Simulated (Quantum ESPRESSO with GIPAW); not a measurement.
# Chemical-shift anisotropy of ²⁹Si in SiS₂

SiS₂ (space group Ibam, No. 72). The magnetic shielding tensors come from a GIPAW calculation (PBEsol, Quantum ESPRESSO), after the atoms had been relaxed in the given cell. The plot shows what the Si site would give in a powder that doesn't spin, from the shielding tensor alone; couplings to other nuclei are left out, and 2.1 ppm of broadening is added. No reference line is used, so all values count from the isotropic shift.

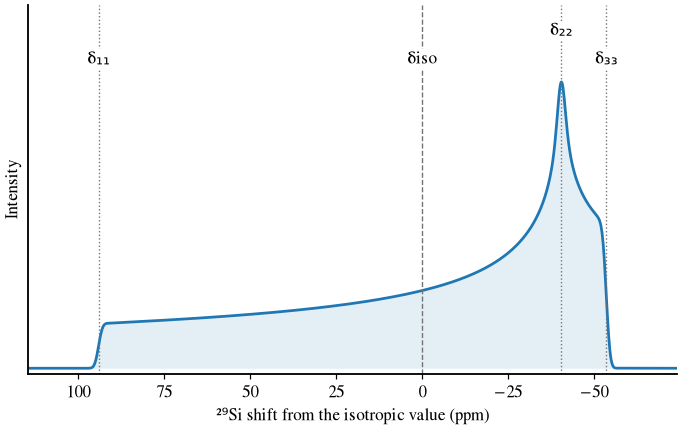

Each Si atom has four S at 2.14 Å. The pattern's two ends give δ₁₁ = 94.0 ppm and δ₃₃ = −53.6 ppm, its peak δ₂₂ = −40.5 ppm. The span is 147.6 ppm and the skew −0.82. Fast spinning at the magic angle would gather all this into one line at zero, the mean of the three.

Wall times in the study that this comes from, which may hold more runs than are used here (PBEsol, SiS2, 6 atoms, k-mesh 6×6×6, cutoff 55 Ry), all on 4 MPI ranks of Arm Neoverse V1, shared host:

| program | run | wall time |
| --- | --- | --- |
| Quantum ESPRESSO's pw.x | SCF | 58 s |
| Quantum ESPRESSO's gipaw.x | NMR shieldings | 14 min |

Each time is that of one step. Some steps read the files of earlier runs, which need not all be listed here.

[This study's Quantum ESPRESSO runs used a patched development version (8.0dev).]
